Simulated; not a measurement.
# Monte Carlo simulation of the spins in MnNi₃

MnNi₃ in the cubic space group Pm3̄m; a = 3.593 Å. Classical Heisenberg spins (864 of them), simulated by Monte Carlo with exchange couplings computed with PBEsol.

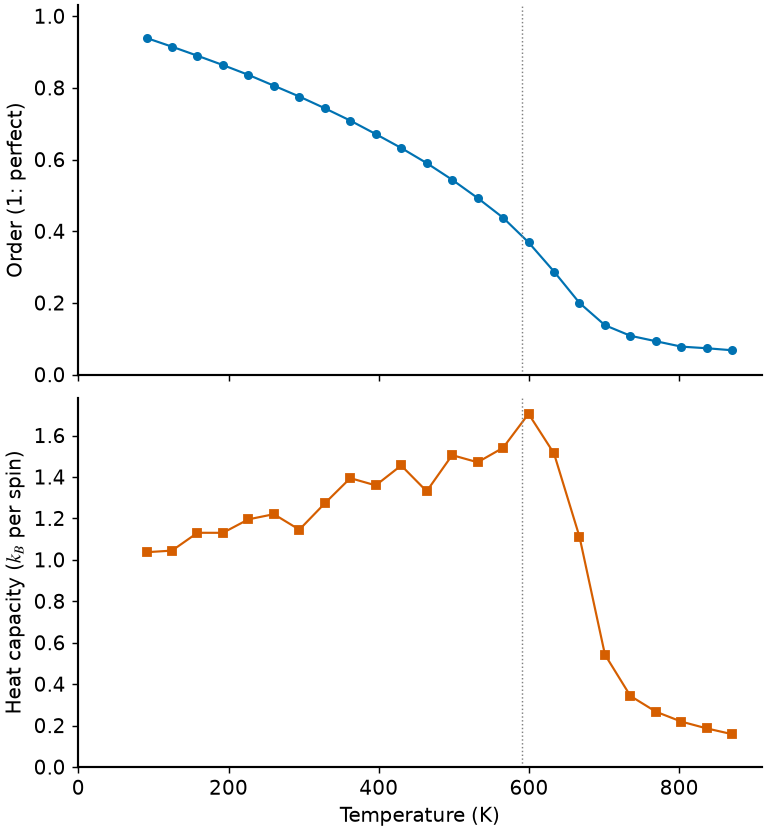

The heat capacity peaks near 591 K, where the ferromagnetic order breaks down. Mean-field theory with the same couplings puts the transition at 767 K, about 30 % higher, because it leaves out the fluctuations of neighbouring spins. Couplings and temperature belong to the order that was computed; the real material may order differently. Above the peak a little order remains because the simulated piece of crystal is finite, and the scatter of the points is statistical. Towards low temperature the heat capacity tends to one k_B per spin, not to zero: the spins are classical vectors.

Measured cost: 5.7 min on 4 threads of Intel Xeon at 2.70GHz, shared host (SCF, exchange couplings and bands, from a saved state, PBEsol, spin-polarised, MnNi3, 4 atoms, k-mesh 10×10×10, cutoff 420 eV). The earlier runs whose files it reads are not counted.
